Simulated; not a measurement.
# F_O in SiO2 (P3_121), charge −1, part 2 of 2

One charge state (−1) of a substitutional impurity in SiO2 (P3_121), run in a cell of 72 host atoms with 1 O taken out and 1 F put in.

Plane-wave PAW DFT, r2SCAN; relaxation and single points of a defect supercell at fixed charge in a uniform background.

So far: The structure; Relaxation, r2SCAN.

### Step 2. Relaxation, r2SCAN (continued)

Level of this step: plane-wave PAW DFT, r2SCAN; relaxation of all atoms of a defect supercell at fixed charge in a uniform background; PAW set soft_1.

Step by step (22 of 23):

```
step  energy less that of the first step (eV)  largest force component (eV/Å)
   1                                   0.0000                          4.6042
   2                                  -2.2445                          2.8214
   3                                  -4.1866                          2.2083
   4                                  -5.0065                          3.2051
   5                                  -5.9290                          2.3114
   6                                  -6.6190                          1.3015
   7                                  -7.0843                          0.6773
   8                                  -7.4330                          0.5208
   9                                  -7.7130                          0.6864
  10                                  -8.0007                          1.0827
  11                                  -8.3586                          1.3343
  13                                  -8.8260                          0.5927
  14                                  -8.9748                          0.3496
  15                                  -9.0030                          0.3964
  16                                  -9.0173                          0.2984
  17                                  -9.0253                          0.1654
  18                                  -9.0294                          0.0304
  19                                  -9.0298                          0.0133
  20                                  -9.0303                          0.0193
  21                                  -9.0306                          0.0385
  22                                  -9.0308                          0.0210
  23                                  -9.0310                          0.0174
```

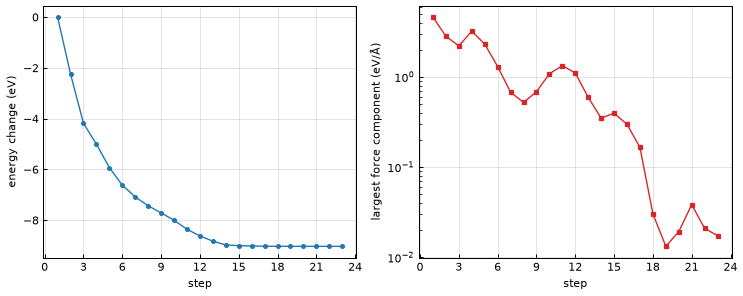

Energy and largest force along the relaxation.

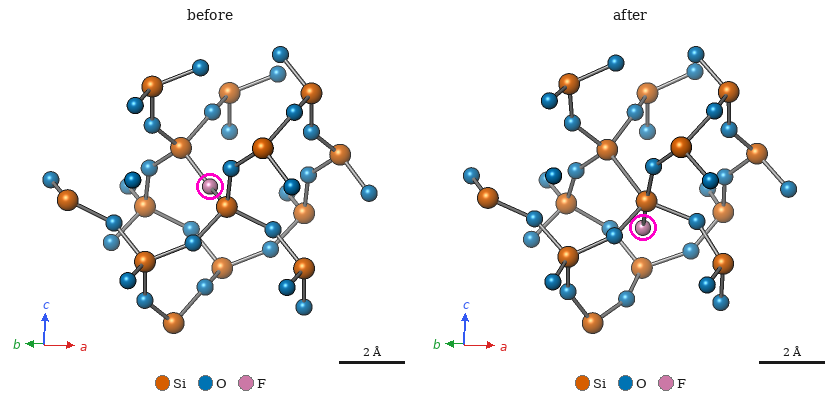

Before and after: the atoms that start within 5 Å of the centre. F14, which moves most, is ringed if it is among them. Bonds to atoms that aren't drawn are left out.

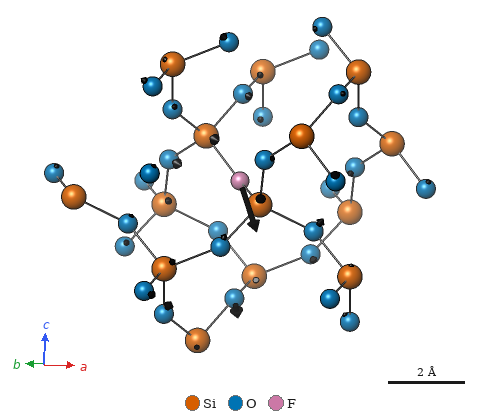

Displacements in the relaxation from the typed sites near the centre, scaled, the mean shift taken out; the longest in the cell stands for 1.46 Å. Bonds to atoms that aren't drawn are left out.

The atoms that moved most (Å, from the sites as typed, ahead of the random displacement, the mean shift of all atoms taken out):

```csv
atom,dx,dy,dz,length
F14,0.494,0.443,-1.295,1.455
O26,0.100,0.361,-0.410,0.555
Si30,0.219,-0.343,-0.093,0.418
O34,0.237,-0.289,-0.118,0.392
O60,-0.010,0.334,0.182,0.380
Si10,0.022,0.307,0.138,0.338
O6,0.114,0.199,0.222,0.320
O32,-0.017,-0.250,0.141,0.288
```

The largest force component ends at 0.0174 eV/Å, within the tolerance of 0.02 eV/Å. The energy fell by 9.03 eV, counted from the randomly displaced start.

Neighbours of F14 at the end:

```csv
atom,distance (Å)
Si10,1.715
O9,2.370
O4,2.484
O26,2.510
Si56,2.601
Si30,2.666
O58,2.680
O27,2.831
```

Among the bonds that opened: F14–Si30 1.62 to 2.67 Å.

Among the atoms that came to bonding distance: Si30–Si10 2.43 Å (from 3.06).

### Step 3. Levels and charges at this geometry

Defect states can disperse in a cell of this size, so the energy is taken again at a 2×2×2 shifted mesh, on the relaxed structure. This run also reports how far each state near the gap is spread.

The sampling is now a 2×2×2 shifted mesh.

Input file qm1.point/input.yaml:

```yaml
crystal:
  checkpoint: "../qm1.relax.run"
  host: checkpoint
total_charge: -1
basis:
  ecutwfc: 500
  xc_grid: 2
hamiltonian:
  xc: r2scan
  pseudopotentials: { kind: paw, paw: { folder: soft_1 } }
kpoints:
  mp_grid: { grid: [2, 2, 2], shift: [0.5, 0.5, 0.5] }
scf:
  occupations: { method: fermi_dirac, width: 0.01 }
  max_iter: 80
output:
  forces: true
  eigenvalues: true
  charged_corrections:
    epsilon: [2.49, 2.49, 2.52]
    static_epsilon: [4.64, 4.64, 4.86]
    defect_position: [0.293394, 0.427913, 0.558959]
  eigenstates: { localisation: true }
  populations: true
  band_densities: [{ bands: [v1, v1] }, { bands: [c1, c1] }]
  write_density: true
  write_potential: true
  volumetric_format: npy
  elf: true
checkpoint:
  read: "../qm1.relax.run"
  write: "../qm1.point.run"
  compress: false
  write_wavefunctions: false
  write_every: 100000
```

On the command line:

```sh
$ dft run input.yaml --threads 4 --pin off --max-ram 15073MiB --backend cpu --events-out ev --progress --plain --runs-dir out
```

Numbers of over 12 decimals in the logs are rounded to 6 here.

What it wrote:

```text
[...]
crystal.checkpoint: the structure is that of <dir>, a `relax` run, at its step 23: its result, under r2scan at a charge of -1 e; 72 atoms read, 0 with a starting moment; crystal.structure_sha256 for this input is
[...]
Crystal: 72 atoms, lattice volume = 908.797 Å³
Basis set: ecut = 500 eV, 23025 PW (Γ), exchange–correlation on 144×144×160 points (8 copies of the dense FFT grid, shifted against one another)
Bands: 265, of which v1, the nominal top of the filled ones, is band 193 counted from 1 (192 counted from 0)
Symmetry: 1 space group operations
[...]
k-points: 4 of 8 (time reversal used)
[...]
Stability of the state it starts from, as read at its close in the unpolarized treatment: not read negative (Ritz values of 1 − χ₀K, real part plus size of imaginary part, from 0.94 to 1.5, by its mixing steps under no symmetry)
[...]
SCF iter   4: F=-42954.565465 eV  HF=-42954.565465 eV  |F-HF|=9.93e-9  |Δ(HF+E_count)|=   4.37e-8  Δρ=1.88e-6  dr2=2.74e-8  dr2_τ=1.35e-9  ethr=2.59e-11  ⟨swp⟩=14.5  Hψ=8345  notcnv=0
SCF 1 converged in 4 iterations: F = -42954.565465 eV  dr2 = 2.74e-8
[...]
SCF converged after 4 iterations
Free energy (F): -42954.565465 eV
[...]
Internal energy: -42954.565465 eV  (E = F + TS)
E sigma→0 (E₀):  -42954.565465 eV
Fermi energy:    6.484020 eV
[...]
--- Forces (eV/Å), atoms counted from 1 ---
  atom   1  Si    -0.00093200    -0.00344724     0.00252985
  atom   2  Si     0.00367056    -0.00241712     0.00299819
  [... 1 atom left out ...]
  atom   4  O     -0.00837520     0.00128200    -0.00266213
  [... 4 atoms left out ...]
  atom   9  O      0.00789047    -0.00662037    -0.00937818
  atom  10  Si    -0.00233592     0.01441120    -0.01069328
  [... 3 atoms left out ...]
  atom  14  F     -0.00263127    -0.01023193     0.00951046
  atom  15  O     -0.00626859     0.00587239    -0.00303224
  atom  16  O     -0.00928424     0.00765315    -0.00443378
  [... 11 atoms left out ...]
  atom  28  Si    -0.00851567    -0.00029407     0.00387315
  [... 1 atom left out ...]
  atom  30  Si     0.00244608    -0.00353396     0.00490265
  [... 3 atoms left out ...]
  atom  34  O      0.00357047    -0.00296495    -0.00765944
  atom  35  O      0.00519230     0.00314271    -0.00163795
  [... 37 atoms left out ...]
  max |Σ_I F_I| component: 1.46e-3 eV/Å
[...]
F Makov-Payne    = n/a  (the rows are of the electrons' constant alone; dft place-levels tells what screens the charge)
[...]
--- Band table (eV) ---
[...]
[... further k-points left out ...]
--- Löwdin populations: 72 sites ---
  site symbol       q [e]
     0     Si      2.2058
     1     Si      2.2173
  [... 1 atom left out ...]
     3      O      6.7935
  [... 4 atoms left out ...]
     8      O      6.7976
     9     Si      2.5504
  [... 3 atoms left out ...]
    13      F      7.5342
    14      O      6.7920
    15      O      6.8039
  [... 11 atoms left out ...]
    27     Si      2.2141
  [... 1 atom left out ...]
    29     Si      2.6783
  [... 3 atoms left out ...]
    33      O      6.7896
    34      O      6.7892
  [... 37 atoms left out ...]
  spilling = 0.013582 (of n_electrons = 386.000000)
--- Band densities, each state counted as filled ---
  window                                       electrons  max residual (eV)  cut levels
  bands: [v1, v1]                               2.000000             2.8e-9           0
  bands: [c1, c1]                               2.000000             1.9e-4           0
```

It took 1.9 min on 4 threads of Arm Neoverse V1, shared host; peak memory 5.4 GiB; 7.6 min of CPU time.

Reading the cycles: dr2 is the Hartree energy of the density residual (eV), the measure of convergence; HF is the Harris–Foulkes estimate of the energy, which meets the free energy F at convergence.

Under r2SCAN at a 2×2×2 shifted mesh the largest force component on this structure is 0.01 eV/Å.

States next to the filling edge at the first k-point, on the run's own zero (eigenstates.tsv). The participation number counts the atoms that a state is spread over, of 72; bands count from 0.

```csv
spin,band,energy (eV),occupation,participation,largest share on,share
both,187,1.943,2.00,31.9,O33,0.07
both,188,1.985,2.00,23.3,O34,0.12
both,189,2.042,2.00,18.6,O27,0.12
both,190,2.376,2.00,5.5,O4,0.29
both,191,2.567,2.00,4.1,O9,0.40
both,192,3.910,2.00,6.2,Si30,0.28
both,193,9.391,0.00,58.3,Si30,0.04
both,194,9.790,0.00,14.6,Si10,0.17
both,195,10.116,0.00,52.7,Si30,0.04
both,196,10.188,0.00,55.1,Si30,0.04
both,197,10.443,0.00,50.7,O59,0.05
```

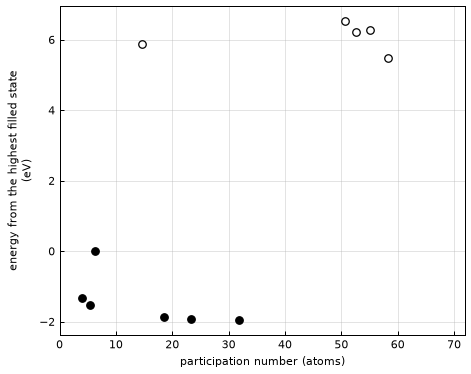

States next to the filling edge at the first k-point: energy against spread. Filled marks are occupied, open marks empty.

Under r2SCAN at the first k-point of a 2×2×2 shifted mesh, the highest filled state is spread over 6 of 72 atoms, and the lowest empty one, 5.48 eV above it, is spread over 58 of 72 atoms.

Valence electrons by atom (Löwdin), nearest atoms first, with the excess over far atoms of the same element, which can also hold differences between inequivalent host sites (the log counts sites from 0):

| atom | distance from the centre (Å) | electrons | excess |
| --- | --- | --- | --- |
| Si10 | 1.31 | 2.550 | 0.345 |
| Si30 | 1.32 | 2.678 | 0.473 |
| F14 | 1.46 | 7.534 | - |
| O34 | 2.24 | 6.790 | -0.007 |
| O4 | 2.51 | 6.794 | -0.003 |
| O35 | 2.51 | 6.789 | -0.007 |
| O16 | 2.59 | 6.804 | 0.008 |
| O15 | 2.68 | 6.792 | -0.004 |

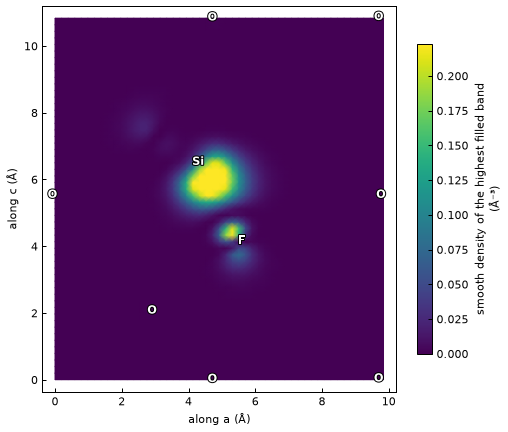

Smooth density of the highest filled band in the ac plane at fractional y = 0.428, through the centre, with atoms of O and F and Si within 0.45 Å of it.

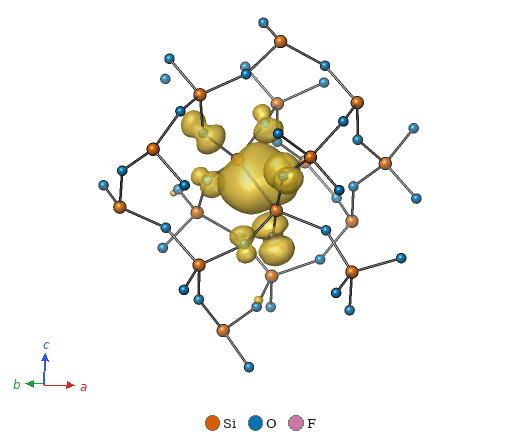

Surface of smooth density of the highest filled band = 0.044 Å⁻³, which holds about 70 % of the integral of its size. Atoms within 5.5 Å of the centre are drawn. Bonds to atoms that aren't drawn are left out.

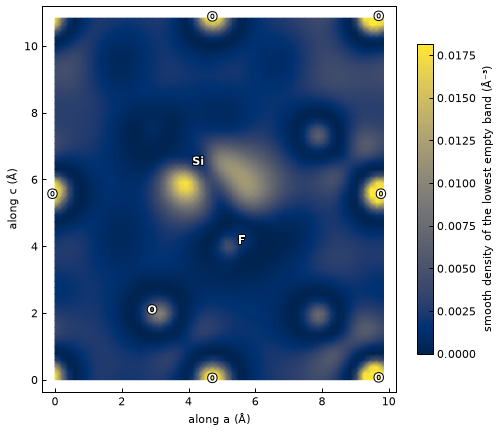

Smooth density of the lowest empty band in the ac plane at fractional y = 0.428, through the centre, with atoms of O and F and Si within 0.45 Å of it.

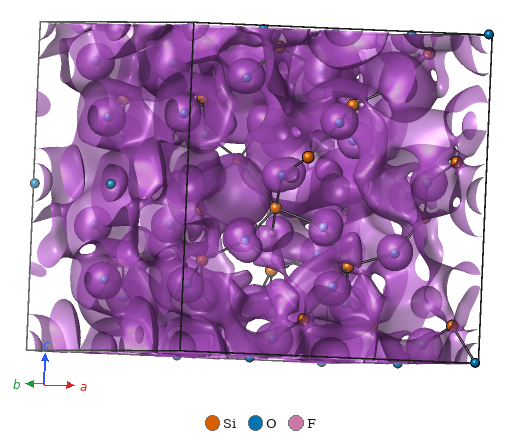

Surface of smooth density of the lowest empty band = 0.0021 Å⁻³, which holds about 70 % of the integral of its size. Bonds to atoms that aren't drawn are left out.

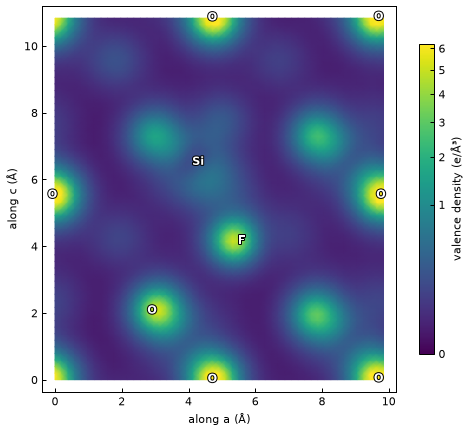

Valence density in the ac plane at fractional y = 0.428, through the centre, with atoms of O and F and Si within 0.45 Å of it. It is the smooth field of the valence electrons, not physical close to the nuclei. The colour scale is stretched toward low values.

### Step 4. What came out

```
charge                                                                 : −1
total moment                                                           : none, the run has no spin polarisation
energy gained in the first finished relaxation of this state as set up : 9.03 eV, from the randomly displaced start
largest displacement from the ideal sites                              : 1.46 Å
neighbours of F14                                                      : Si 1.72, O 2.37, O 2.48, O 2.51, Si 2.60, Si 2.67, O 2.68 Å
move of F14 off its site                                               : 1.46 Å
highest filled state at the first k-point                              : spread over 6 of 72 atoms
lowest empty state at the first k-point                                : 5.48 eV above it, spread over 58 of 72 atoms
```

What this shows: At charge −1 the cell relaxes by 9.03 eV from its start (a figure that depends in part on that start) in its first finished relaxation; after the last one (r2SCAN) atoms stand up to 1.46 Å from the ideal sites; at the first k-point the highest filled state is spread over 6 of 72 atoms and the lowest empty one lies 5.48 eV above it. The energy fell by 9.031 eV from the randomly displaced start; against the sites as typed, F14 ends farthest off, by 1.46 Å, once the mean shift is taken out. F14 ends 1.46 Å from where it was put, so the defect's name tells the start alone. Atoms in the farther half of the cell moved by 0.11 Å (median): the host may distort by itself, the coarse k-points may move its atoms, or the cell is too small for the defect's strain, so these moves and energies may not be those of an isolated defect. What this leaves open: r2SCAN makes the gap too small and tends to spread out bound carriers.

[Logs are printed without paths, hosts, clocks, repeated set-up lines and the standing remarks that a program may print on its own settings, such as how far it seeks lower states.]

[Hosts, paths, dates, database ids (printed as entryN), source tags and the programs' standing remarks are cut or masked in the printed files.]

[A defect's name tells the site on which it was built; relaxed atoms can leave that site.]

[For some hosts the program warned that the k-mesh of the response run may be too coarse for force constants and the static dielectric constant; such warnings are not shown here.]
